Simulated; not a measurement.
**Band extrema and thermoelectric coefficients of TiO2**

Aim: where do the bands of TiO2 have their extrema, how heavy are electrons and holes, and what Seebeck coefficient follows?

Calculated with an electronic-structure code; DFT PBEsol, scalar-relativistic, plane waves, PAW; PAW set soft_1.

## 1. The starting structure

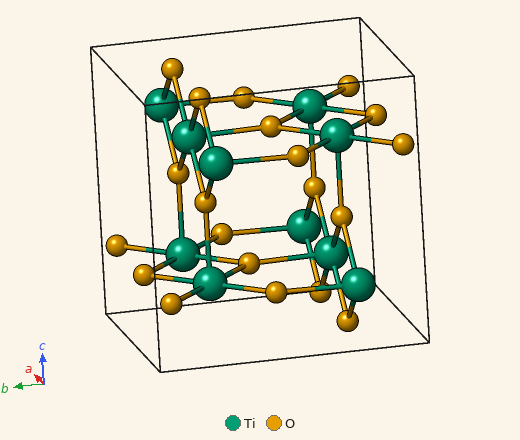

Start, viewed from a free direction; titanium teal, oxygen orange. This picture shows the conventional cell, with its axes. Some periodic images of atoms are drawn too.

Coordinates:

```cif
data_structure
_symmetry_space_group_name_H-M 'Imma'
_symmetry_Int_Tables_number 74
_cell_length_a 5.9463
_cell_length_b 6.5747
_cell_length_c 6.5748
_cell_angle_alpha 90.000
_cell_angle_beta 90.000
_cell_angle_gamma 90.000
_cell_volume 257.05
loop_
_atom_site_label
_atom_site_type_symbol
_atom_site_symmetry_multiplicity
_atom_site_Wyckoff_symbol
_atom_site_fract_x
_atom_site_fract_y
_atom_site_fract_z
_atom_site_occupancy
Ti1 Ti 4 e 0.50000 0.25000 0.25476 1
Ti2 Ti 4 d 0.25000 0.25000 0.75000 1
O1 O 8 i 0.24985 0.25000 0.05492 1
O2 O 8 h 0.50000 0.44510 0.75038 1
```

## 2. A first look on a coarse mesh

A cheap first run: it tells metal from semiconductor and sets the mesh and the occupations of what follows.

Input file input.yaml:

```yaml
crystal:
  lattice:
    - [-2.97316, 3.287369, 3.287402]
    - [2.97316, -3.287369, 3.287402]
    - [2.97316, 3.287369, -3.287402]
  atoms:
    - { symbol: Ti, position: [0.504755, 0.754755, 0.75] }
    - { symbol: Ti, position: [0.495245, 0.245245, 0.25] }
    - { symbol: Ti, position: [0.0, 0.0, 0.5] }
    - { symbol: Ti, position: [0.0, 0.5, 0.0] }
    - { symbol: O, position: [0.304919, 0.30477, 0.499851] }
    - { symbol: O, position: [0.195484, 0.250383, 0.945101] }
    - { symbol: O, position: [0.304919, 0.805068, 0.000149] }
    - { symbol: O, position: [0.805282, 0.250383, 0.554899] }
    - { symbol: O, position: [0.194718, 0.749617, 0.445101] }
    - { symbol: O, position: [0.804516, 0.749617, 0.054899] }
    - { symbol: O, position: [0.695081, 0.194932, 0.999851] }
    - { symbol: O, position: [0.695081, 0.69523, 0.500149] }
kpoints:
  mp_grid: { grid: [4, 4, 4] }
hamiltonian:
  xc: pbesol
  pseudopotentials: { kind: paw, paw: { folder: soft_1 }, xc_functional: pbe }
scf:
  occupations: { method: gaussian, width: 0.1 }
output:
  forces: true
  stress: true
  eigenvalues: true
basis:
  ecutwfc: 600.0
```

The run is started by

```console
$ dft run input.yaml --threads 8 --pin off --max-ram 16384MiB --backend cpu --events-out ev --progress --plain --runs-dir out
```

Numbers of over 12 decimals in the logs are rounded to 6 here.

What it wrote:

```text
Engine: dft, aarch64-unknown-linux-gnu
Pseudopotentials: kind: paw
Pseudopotential: Ti, paw, valence charge 12, recommended cutoff 420 eV (normal), soft_1/Ti.paw
Pseudopotential: O, paw, valence charge 6, recommended cutoff 420 eV (normal), soft_1/O.paw
Functional definition: PBEsol
  exchange = pbesol_x
  correlation = pbesol_c
Crystal: 12 atoms, lattice volume = 128.523 Å³
Basis set: ecut = 600 eV, 4255 PW (Γ), exchange–correlation on 90×90×90 points (8 copies of the dense FFT grid, shifted against one another)
Bands: 60, of which v1, the nominal top of the filled ones, is band 48 counted from 1 (47 counted from 0)
Symmetry: 8 space group operations
Space group: Imma (ITA 74), of the structure as read, at distance tolerance 5.0e-5 Å
k-points: 18 of 64
Non-local potential: Ti, projectors of the file, l = 0: 3, l = 1: 2, l = 2: 3, l = 3: 1
Non-local potential: O, projectors of the file, l = 0: 2, l = 1: 2, l = 2: 1
PAW form: soft (Blöchl's): semilocal exchange-correlation on the pseudo side does not see the compensation charge
PAW frozen core: Ti, regenerated for the run's functional, and the local potential with it (the file was generated under x = pbe(κ = 0.804, μ = 0.219515), c = pbe(β = 0.066725))
PAW frozen core: O, regenerated for the run's functional, and the local potential with it (the file was generated under x = pbe(κ = 0.804, μ = 0.219515), c = pbe(β = 0.066725))
PAW one-centre angular grid: Ti, 590 points (default); XC on 64 Gauss nodes
PAW one-centre angular grid: O, 110 points (default); XC on 64 Gauss nodes
Initial density: superposition of atomic densities (chi_scale 0.1, normalization cell, long waves kept (reshape's long-wave potential 0.00 eV rms))
Initial wavefunctions: pseudopotential atomic-orbital guess
Functional: x = pbesol(κ = 0.804, μ = 0.123457), c = pbesol(β = 0.046)
SCF iter   1: F=—  HF=-14399.291398 eV  |F-HF|=—  |Δ(HF+E_count)|=         —  Δρ=5.14e-2  dr2=3.11e0  ethr=3.10e-3  ⟨swp⟩=4.9  Hψ=3522  notcnv=0
preconditioner: auto → Resta (q_TF=auto, 2.599 Å⁻¹)  ε∞=8.8  [insulator: Δε(μ)=1.873 eV  Ē_g=9.409 eV  σ=0.100 eV  W_gap=1.00  n_scr=42 (ndim 8)  ℏωp=26.2 eV  f_vac=0.000  D(μ)=0.00/eV (n_scr^D=0)  ε∞_Penn≈8.8]
SCF iter   2: F=—  HF=-14399.218406 eV  |F-HF|=—  |Δ(HF+E_count)|=   7.30e-2  Δρ=3.08e-2  dr2=1.10e0  ethr=3.10e-3  ⟨swp⟩=2.0  Hψ=1351  notcnv=0  defer=107
SCF iter   3: F=—  HF=-14399.158791 eV  |F-HF|=—  |Δ(HF+E_count)|=   5.96e-2  Δρ=5.07e-3  dr2=4.19e-2  ethr=1.14e-3  ⟨swp⟩=2.5  Hψ=1661  notcnv=0  defer=107
SCF iter   4: F=—  HF=-14399.167168 eV  |F-HF|=—  |Δ(HF+E_count)|=   8.38e-3  Δρ=1.69e-3  dr2=4.85e-3  ethr=4.37e-5  ⟨swp⟩=2.7  Hψ=1501  notcnv=0  defer=53
automatic band count: iteration 4 solves 57 bands in place of 60: the levels show a gap, and the empty bands left out lie too high to hold charge; the band table lists the bands solved (type scf.n_extra_bands for more)
SCF iter   5: F=—  HF=-14399.169380 eV  |F-HF|=—  |Δ(HF+E_count)|=   2.21e-3  Δρ=4.28e-4  dr2=2.17e-4  ethr=5.05e-6  ⟨swp⟩=2.0  Hψ=1419  notcnv=0  defer=53
SCF iter   6: F=—  HF=-14399.169489 eV  |F-HF|=—  |Δ(HF+E_count)|=   1.10e-4  Δρ=1.19e-4  dr2=2.01e-5  ethr=2.26e-7  ⟨swp⟩=2.0  Hψ=1547  notcnv=0  defer=53
SCF iter   7: F=—  HF=-14399.169438 eV  |F-HF|=—  |Δ(HF+E_count)|=   5.10e-5  Δρ=3.32e-5  dr2=1.43e-6  ethr=2.09e-8  ⟨swp⟩=2.0  Hψ=1428  notcnv=0  defer=53
SCF iter   8: F=-14399.169439 eV  HF=-14399.169439 eV  |F-HF|=1.82e-8  |Δ(HF+E_count)|=   5.17e-7  Δρ=6.11e-6  dr2=3.29e-8  ethr=1.04e-10  ⟨swp⟩=8.1  Hψ=4731  notcnv=0
SCF 1 converged in 8 iterations: F = -14399.169439 eV  dr2 = 3.29e-8
  greatest PAW one-centre occupation: 0.999 electrons in one spin orbital (limit 2), on the Ti atom at site 3 (counted from 0), in its partial waves of l = 0
SCF converged after 8 iterations
Free energy (F): -14399.169439 eV
Harris-Foulkes:  -14399.169439 eV  (|F-HF|=1.82e-8)
Internal energy: -14399.169439 eV  (E = F + TS)
E sigma→0 (E₀):  -14399.169439 eV
Fermi energy:    9.400003 eV
--- Per-component energies (eV) ---
  E_band       = -834.273746
  E_kinetic    = 2448.223010
  E_local      = -6481.360857  (includes V_loc(G=0)·N_el)
  E_nonlocal   = 652.804872
  E_hartree    = 2436.128282
  E_xc         = -1026.510809
  E_vxc        = -1305.655178  (∫ρ·V_xc dr)
  E_paw        = -5311.943151  (= ΣΔE_a)
  E_vpaw       = -1020.539138  (= ΣTr[D̂ρ^β])
  E_aug_tail   = 0.001487  (compensation charges beyond the density's cutoff)
  E_ewald      = -7117.352114
  E_core_change = 0.839841  (= ΣΔE_core)
  E_smearing   = -0.000000  (= −TS)
  E_closure    = -0.000000  (closes the sum)
  Σ components = -14399.169439   (vs F -14399.169439, Δ=0.00e0)
--- Forces (eV/Å), atoms counted from 1 ---
  atom   1  Ti     0.00000000     0.00000000    -0.00880108
  atom   2  Ti    -0.00000000     0.00000000     0.00880108
  atom   3  Ti     0.00000000     0.00000000    -0.00000000
  atom   4  Ti    -0.00000000     0.00000000     0.00000000
  atom   5  O     -0.03189628     0.00000000     0.11387094
  atom   6  O      0.00000000    -0.12454699    -0.02021896
  atom   7  O      0.03189628     0.00000000     0.11387094
  atom   8  O     -0.00000000     0.12454699    -0.02021896
  atom   9  O      0.00000000    -0.12454699     0.02021896
  atom  10  O     -0.00000000     0.12454699     0.02021896
  atom  11  O     -0.03189628     0.00000000    -0.11387094
  atom  12  O      0.03189628     0.00000000    -0.11387094
  max |Σ_I F_I| component: 4.16e-17 eV/Å
--- Stress (GPa, compression-positive) ---
       -9.391940       0.000000       0.000000
        0.000000      -7.419818      -0.000000
        0.000000      -0.000000      -7.329194
  P = ⅓ Tr σ = -8.0470 GPa (-80.470 kbar)
--- Band table (eV; the first three rows and the last of 18) ---
  k-point 0: bands = [... 44 lower, 7.8284, 8.0631, 8.0648, 8.4959, 10.3042, 10.5719, 10.8562, 10.9076, ... 5 higher]
  k-point 1: bands = [... 44 lower, 7.6060, 7.6582, 7.7588, 8.2869, 10.6645, 10.7551, 10.8088, 11.0033, ... 5 higher]
  k-point 2: bands = [... 44 lower, 7.2920, 7.2920, 7.8751, 7.8751, 10.7034, 10.7034, 11.0754, 11.0754, ... 5 higher]
  k-point 17: bands = [... 44 lower, 7.2386, 7.2411, 7.4417, 7.4457, 10.3322, 10.3405, 10.9504, 10.9525, ... 5 higher]
```

Run time: 2.2 s. Hardware: 8 threads of Arm Neoverse V1, shared host; peak memory 0.96 GiB; 15 s of CPU time.

In the SCF lines HF is the Harris–Foulkes energy and dr2 the Hartree energy of the density residual, in eV; the loop may stop once dr2 is under the threshold and the program's other checks hold. Hψ counts applications of the Hamiltonian.

This step gave:

* free energy: -14399.1694 eV
* pressure: -8.047 GPa
* energy per atom: -1199.9308 eV
* volume per atom: 10.71 Å³/atom
* VBM k: 0, 0, 0
* CBM k: 0, 0, 0
* gap on the ground-state mesh: 1.808 eV
* direct gap on the ground-state mesh: 1.808 eV

Force by atom:

| atom | x (eV/Å) | y (eV/Å) | z (eV/Å) | size |
| --- | --- | --- | --- | --- |
| Ti1 | 0.000 | 0.000 | -0.009 | 0.009 |
| Ti2 | 0.000 | 0.000 | 0.009 | 0.009 |
| Ti3 | 0.000 | 0.000 | 0.000 | 0.000 |
| Ti4 | 0.000 | 0.000 | 0.000 | 0.000 |
| O5 | -0.032 | 0.000 | 0.114 | 0.118 |
| O6 | 0.000 | -0.125 | -0.020 | 0.126 |
| O7 | 0.032 | 0.000 | 0.114 | 0.118 |
| O8 | 0.000 | 0.125 | -0.020 | 0.126 |
| O9 | 0.000 | -0.125 | 0.020 | 0.126 |
| O10 | 0.000 | 0.125 | 0.020 | 0.126 |
| O11 | -0.032 | 0.000 | -0.114 | 0.118 |
| O12 | 0.032 | 0.000 | -0.114 | 0.118 |

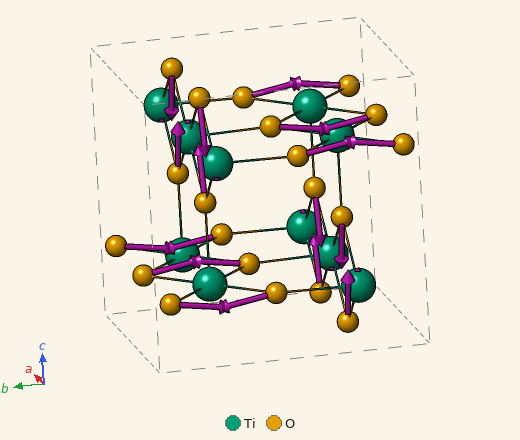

Force as arrows, the longest 0.126 eV/Å. Some periodic images of atoms are drawn too.

The cell starts stretched (-8.0 GPa), and the mesh shows a gap of 1.81 eV.

## 3. Rough relaxation

The start is far from rest, so a rough relaxation on the coarse mesh comes first.

Edit input.yaml of step 2 so:

```diff
@@ -31 +31,6 @@
   ecutwfc: 600.0
+relax:
+  adjacent_minimum: "off"
+  f_tol: 0.05
+  max_steps: 80
+  cell: { stress_tol: 0.5 }
```

What it wrote:

```text
[...]
Crystal: 12 atoms, lattice volume = 128.523 Å³
Basis set: ecut = 600 eV, 4255 PW (Γ), exchange–correlation on 90×90×90 points (8 copies of the dense FFT grid, shifted against one another)
Bands: 60, of which v1, the nominal top of the filled ones, is band 48 counted from 1 (47 counted from 0)
Symmetry: 8 space group operations
[...]
k-points: 18 of 64
[...]
SCF iter   1: F=—  HF=-14399.291398 eV  |F-HF|=—  |Δ(HF+E_count)|=         —  Δρ=5.14e-2  dr2=3.11e0  ethr=3.10e-3  ⟨swp⟩=4.9  Hψ=3522  notcnv=0
[...]
SCF iter   8: F=-14399.169439 eV  HF=-14399.169439 eV  |F-HF|=1.91e-8  |Δ(HF+E_count)|=   5.25e-7  Δρ=6.23e-6  dr2=3.42e-8  ethr=1.04e-10  ⟨swp⟩=8.6  Hψ=5070  notcnv=0
SCF 1 converged in 8 iterations: F = -14399.169439 eV  dr2 = 3.42e-8
[...]
relax step   1: F+E_penalty+E_count = -14399.16943867 eV  Δ(F+E_penalty+E_count) = +0.000e0 eV  max|allowed force component| = 1.245e-1 eV/Å  Δτ_max = 0.0000 Å  P = -8.047 GPa  Ω = 128.523 Å³  (8 SCF iters, dr2 threshold 1.00e-7 eV, accepted)
Crystal: 12 atoms, lattice volume = 125.196 Å³
Basis set: ecut = 600 eV, 4167 PW (Γ), exchange–correlation on 90×90×90 points (8 copies of the dense FFT grid, shifted against one another)
[...]
iter 1 solved again at ethr=2.53e-5 eV; its pass at ethr=3.10e-3 eV (dr2=2.43e-2 eV) is discarded
[...]
SCF iter   7: F=-14399.277783 eV  HF=-14399.277784 eV  |F-HF|=2.32e-7  |Δ(HF+E_count)|=   2.05e-8  Δρ=1.89e-5  dr2=4.20e-7  ethr=1.25e-9  ⟨swp⟩=5.1  Hψ=4080  notcnv=0
SCF 2 converged in 7 iterations: F = -14399.277783 eV  dr2 = 4.20e-7
[...]
relax step   2: F+E_penalty+E_count = -14399.27778336 eV  Δ(F+E_penalty+E_count) = -1.083e-1 eV  max|allowed force component| = 3.622e-2 eV/Å  Δτ_max = 0.0025 Å  P = -2.257 GPa  Ω = 125.196 Å³  energy of the carried Pulay correction = +3.920e-4 eV  (7 SCF iters, dr2 threshold 1.20e-6 eV, accepted)
Crystal: 12 atoms, lattice volume = 123.901 Å³
Basis set: ecut = 600 eV, 4135 PW (Γ), exchange–correlation on 90×90×90 points (8 copies of the dense FFT grid, shifted against one another)
[...]
SCF iter   6: F=-14399.286611 eV  HF=-14399.286611 eV  |F-HF|=2.12e-7  |Δ(HF+E_count)|=   8.75e-7  Δρ=1.41e-5  dr2=2.95e-7  ethr=1.25e-9  ⟨swp⟩=5.1  Hψ=3987  notcnv=0
SCF 3 converged in 6 iterations: F = -14399.286611 eV  dr2 = 2.95e-7
relax step   3: F+E_penalty+E_count = -14399.28661113 eV  Δ(F+E_penalty+E_count) = -8.828e-3 eV  max|allowed force component| = 4.444e-2 eV/Å  Δτ_max = 0.0015 Å  P = +0.161 GPa  Ω = 123.901 Å³  energy of the carried Pulay correction = +5.474e-4 eV  (6 SCF iters, dr2 threshold 1.20e-6 eV, accepted)
[...]
SCF iter   4: F=-14399.286086 eV  HF=-14399.286086 eV  |F-HF|=7.62e-10  |Δ(HF+E_count)|=   3.79e-8  Δρ=1.31e-6  dr2=2.48e-9  ethr=1.25e-11  ⟨swp⟩=5.3  Hψ=3628  notcnv=0
SCF 4 converged in 4 iterations: F = -14399.286086 eV  dr2 = 2.48e-9
relax step   4: F+E_penalty+E_count = -14399.28608643 eV  Δ(F+E_penalty+E_count) = +5.247e-4 eV  max|allowed force component| = 4.445e-2 eV/Å  Δτ_max = 0.0000 Å  P = +0.159 GPa  Ω = 123.901 Å³  stress off target by 2.46e-1 GPa  SCF on the basis re-selected at this cell (its energy is not comparable with the rows above)  (4 SCF iters)
basis re-selected at this cell: Δ(F+E_penalty+E_count) = +5.247e-4 eV, ΔP = -0.002 GPa vs the last step (what re-selecting the basis moved, of the pressure what is left beyond the Pulay correction that the steps carried, after the strain that the cell walked since its last selection, with what the two solves' SCF thresholds leave and, on support functions, any second-order correction that the steps lacked; it is no m [...]
SCF converged after 4 iterations
Free energy (F): -14399.286086 eV
[...]
Internal energy: -14399.286086 eV  (E = F + TS)
E sigma→0 (E₀):  -14399.286086 eV
Fermi energy:    9.973116 eV
[...]
--- Forces (eV/Å), atoms counted from 1 ---
  atom   1  Ti     0.00000000     0.00000000    -0.04444661
  atom   2  Ti    -0.00000000     0.00000000     0.04444661
  atom   3  Ti    -0.00000000     0.00000000    -0.00000000
  atom   4  Ti     0.00000000     0.00000000     0.00000000
  atom   5  O      0.01667779     0.00000000    -0.02100333
  atom   6  O      0.00000000     0.02072647    -0.00280054
  atom   7  O     -0.01667779     0.00000000    -0.02100333
  atom   8  O     -0.00000000    -0.02072647    -0.00280054
  atom   9  O      0.00000000     0.02072647     0.00280054
  atom  10  O     -0.00000000    -0.02072647     0.00280054
  atom  11  O      0.01667779     0.00000000     0.02100333
  atom  12  O     -0.01667779     0.00000000     0.02100333
  max |Σ_I F_I| component: 5.20e-18 eV/Å
--- Stress (GPa, compression-positive) ---
        0.246027       0.000000       0.000000
        0.000000       0.114834      -0.000000
        0.000000      -0.000000       0.115656
  P = ⅓ Tr σ = 0.1588 GPa (1.588 kbar)
--- Band table (eV; the first three rows and the last of 18) ---
  k-point 0: bands = [... 44 lower, 8.3665, 8.5891, 8.5915, 9.0324, 10.9139, 11.1975, 11.4914, 11.5591, ... 8 higher]
  k-point 1: bands = [... 44 lower, 8.1157, 8.1718, 8.2771, 8.8090, 11.2974, 11.3877, 11.4436, 11.6537, ... 8 higher]
  k-point 2: bands = [... 44 lower, 7.7932, 7.7932, 8.3824, 8.3824, 11.3318, 11.3318, 11.7344, 11.7344, ... 8 higher]
  k-point 17: bands = [... 44 lower, 7.7606, 7.7614, 7.9616, 7.9659, 10.9482, 10.9541, 11.6039, 11.6050, ... 8 higher]
--- Relaxed structure (3 steps of the walk, 3 accepted, 1 SCFs on fresh bases) ---
  F+E_penalty+E_count = -14399.28608643 eV   max|allowed force component| = 4.445e-2 eV/Å   (the final SCF, on the basis selected at the relaxed cell)
  cell:  # Å, volume = 123.9012 Å³
    - [-2.938229, 3.246569, 3.247173]
    - [2.938229, -3.246569, 3.247173]
    - [2.938229, 3.246569, -3.247173]
  atoms:
    - { symbol: Ti, position: [0.504392, 0.754392, 0.75] }
    - { symbol: Ti, position: [0.495608, 0.245608, 0.25] }
    - { symbol: Ti, position: [-5.551115123125783e-17, -5.551115123125783e-17, 0.5] }
    - { symbol: Ti, position: [5.551115123125783e-17, 0.5, 0.0] }
    - { symbol: O, position: [0.304547, 0.304421, 0.499874] }
    - { symbol: O, position: [0.195522, 0.250092, 0.945429] }
    - { symbol: O, position: [0.304547, 0.804673, 0.000125738] }
    - { symbol: O, position: [0.804663, 0.250092, 0.554571] }
    - { symbol: O, position: [0.195337, 0.749908, 0.445429] }
    - { symbol: O, position: [0.804478, 0.749908, 0.054571] }
    - { symbol: O, position: [0.695453, 0.195327, 0.999874] }
    - { symbol: O, position: [0.695453, 0.695579, 0.500126] }
```

Run time: 9.2 s. Hardware: 8 threads; peak memory 0.99 GiB; 68 s of CPU time.

The steps of the relaxation:

```
step  energy less that of the first step (eV)  largest force component (eV/Å)  pressure (GPa)  volume (Å³)
   1                                   0.0000                          0.1245           -8.05       128.52
   2                                  -0.1083                          0.0362           -2.26       125.20
   3                                  -0.1172                          0.0444            0.16       123.90
  4*                                  -0.1166                          0.0444            0.16       123.90
```

Relaxation steps marked * repeat the geometry before them on a plane-wave basis chosen anew for their cell, so energy and pressure can jump there.

The run keeps the 8 symmetry operations that it works with, so distortions that break them were not tested.

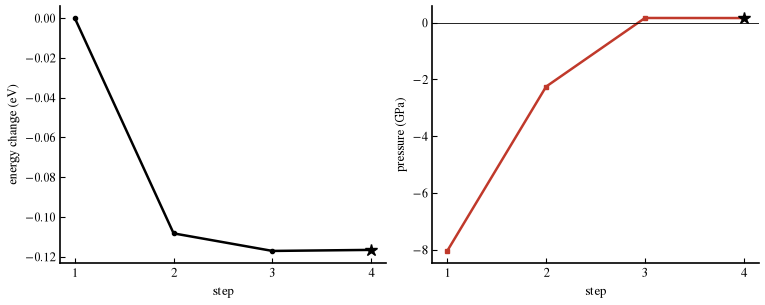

Energy and pressure along the relaxation. Stars mark steps on a basis chosen anew.

| conventional cell, symmetrised | before | after | change |
| --- | --- | --- | --- |
| a (Å) | 5.946 | 5.876 | -1.2 % |
| b (Å) | 6.575 | 6.493 | -1.2 % |
| c (Å) | 6.575 | 6.494 | -1.2 % |
| volume (Å³/atom) | 10.71 | 10.33 | -3.6 % |

Final coordinates:

```cif
data_structure
_symmetry_space_group_name_H-M 'P 1'
_symmetry_Int_Tables_number 1
_cell_length_a 5.4514
_cell_length_b 5.4514
_cell_length_c 5.4514
_cell_angle_alpha 114.770
_cell_angle_beta 106.896
_cell_angle_gamma 106.880
_cell_volume 123.90
loop_
_atom_site_label
_atom_site_type_symbol
_atom_site_fract_x
_atom_site_fract_y
_atom_site_fract_z
_atom_site_occupancy
Ti1 Ti 0.50439 0.75439 0.75000 1
Ti2 Ti 0.49561 0.24561 0.25000 1
Ti3 Ti 0.00000 0.00000 0.50000 1
Ti4 Ti 0.00000 0.50000 0.00000 1
O5 O 0.30455 0.30442 0.49987 1
O6 O 0.19552 0.25009 0.94543 1
O7 O 0.30455 0.80467 0.00013 1
O8 O 0.80466 0.25009 0.55457 1
O9 O 0.19534 0.74991 0.44543 1
O10 O 0.80448 0.74991 0.05457 1
O11 O 0.69545 0.19533 0.99987 1
O12 O 0.69545 0.69558 0.50013 1
```

This step gave:

```yaml
free_energy: -14399.2861 eV
pressure: 0.1588 GPa
energy_per_atom: -1199.9405 eV
volume_per_atom: 10.33 Å³/atom
gap_on_the_ground_state_mesh: 1.882 eV
direct_gap_on_the_ground_state_mesh: 1.882 eV
```

The relaxation ends with a largest force component of 0.044 eV/Å and a pressure of 0.16 GPa.

[end of part 1 of 3]

[Launcher and loader lines and one remark on files are left out of these logs.]

[Logs are printed without paths, hosts, clocks, repeated set-up lines and the standing remarks that a program may print on its own settings, such as how far it seeks lower states.]

[Hosts, paths, dates, database ids (printed as entryN), source tags and the programs' standing remarks are cut or masked in the printed files.]
